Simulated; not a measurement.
**BH₃+ (doublet): trial inputs and their diagnosis at distance B1–H2 = 3.418 Å**

2 inputs are run for BH₃+ (doublet) as typed; the log has to tell whether the result can be used and what must change.

The runs use an electronic-structure code, Gaussian basis; the settings change from run to run.

### 1 What is computed

The geometry derives from a PBE0/def2-TZVP stationary point (not a proven minimum). One bond is set to the value named and the two fragments are kept rigid.

4 atoms, charge 1, spin multiplicity 2.

Atoms are counted from 1 here; the program's logs count them from 0.

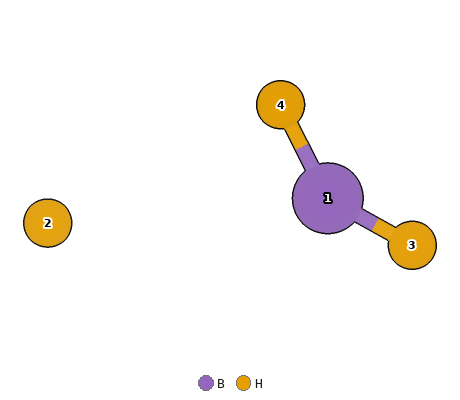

The geometry (boron purple, hydrogen amber); atoms are numbered from 1 in the order of the file.

### 2 Attempt 1

Input file in.yaml:

```yaml
crystal:
  periodic: [false, false, false]
  atoms:
    - {symbol: B, position_ang: [0.000000, -0.087806, 0.197166]}
    - {symbol: H, position_ang: [0.000000, 1.835189, -2.628575]}
    - {symbol: H, position_ang: [0.000000, -0.087806, 1.371380]}
    - {symbol: H, position_ang: [0.000000, -0.805590, -0.857580]}
basis:
  gaussian: {orbitals: cc-pVDZ}
total_charge: 1
magnetization: {spin_polarized: false, initial_magnetization: 1}
correlation: {active_space: {window: {electrons: 3, orbitals: 3}, states: [{multiplicity: 2, weights: [0]}]}}
accuracy: high
```

The run is started by

```console
$ dft run in.yaml --threads 1 --pin off --events-out ev --progress --plain --max-ram 2393MiB
```

Standard output:

```text
Error: set 0 asks for 1 states and needs as many positive weights; it has [0.0]
```

It took 0.03 s on 1 thread of AMD EPYC 7R43, shared host.

Diagnosis: The run was refused. The states' weights or spin are impossible. To mend it, give positive weights and a multiplicity that fits.

### 3 Attempt 2

Input file in.yaml:

```yaml
crystal:
  periodic: [false, false, false]
  atoms:
    - {symbol: B, position_ang: [0.000000, -0.087806, 0.197166]}
    - {symbol: H, position_ang: [0.000000, 1.835189, -2.628575]}
    - {symbol: H, position_ang: [0.000000, -0.087806, 1.371380]}
    - {symbol: H, position_ang: [0.000000, -0.805590, -0.857580]}
basis:
  gaussian: {orbitals: "6-31++G**"}
total_charge: 1
magnetization: {spin_polarized: false, initial_magnetization: 1}
correlation: {method: mp2, frozen_orbitals: {B: 20}}
output: {forces: true}
```

Launched as before.

Standard output:

```text
Functional definition: HF
  name "HF"
  cite "Fock, Z. Phys. 61, 126 (1930) doi:10.1007/BF01340294"
  parent pbe
  exchange = exact_x
  correlation = 0
Error: "frozen_orbitals" has no count for H
```

Run time: 0.06 s. Hardware: 1 thread of AMD EPYC 7R43, shared host.

Diagnosis: The run was refused. The frozen-orbital counts are incomplete or too large. To mend it, leave frozen_orbitals out, or give each element a count that its core has.

### 4 How the runs ended

| attempt | level | ended | cause | time |
| --- | --- | --- | --- | --- |
| 1 | CASSCF(3,3)/cc-pVDZ | refused | the states' weights or spin are impossible | 0.03 s |
| 2 | MP2 on ROHF/6-31++G** | refused | the frozen-orbital counts are incomplete or too large | 0.06 s |

2 refused.
